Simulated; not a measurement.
# Optical response of CdTe

CdTe, cubic, space group F4̄3m (No. 216), a = 6.480 Å. The program computed the response with LDA, from independent transitions between the bands, on a mesh of 10 × 10 × 10 k-points with the bands interpolated in between, with Gaussian lines of 0.17 eV full width.

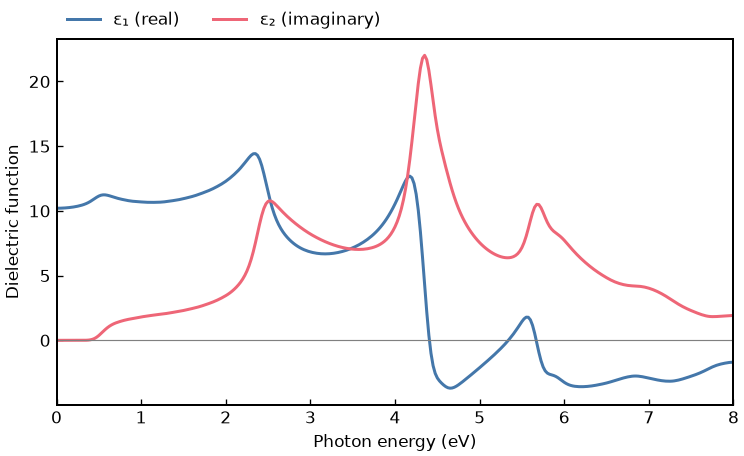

The curve of ε₁ starts from ε∞ = 10.21, which gives a refractive index of 3.20 for light well below the gap. ε₂ is largest at 4.3 eV, where it reaches 22.0, with further clear peaks at 2.5 and 5.7 eV. ε₁ first turns negative at 4.4 eV. The smallest vertical gap is 0.51 eV.

The attraction between electron and hole is left out; it would move strength to lower energies. Local fields are left out too. LDA as a rule gives too small a gap, while the missing spin–orbit coupling, sizeable for Te, as a rule widens it.

Measured cost: 17 s on 4 threads of Arm Neoverse V1, shared host (SCF, optical response and bands, LDA, CdTe, 2 atoms, k-mesh 6×6×6, cutoff 420 eV, dense mesh 10×10×10).
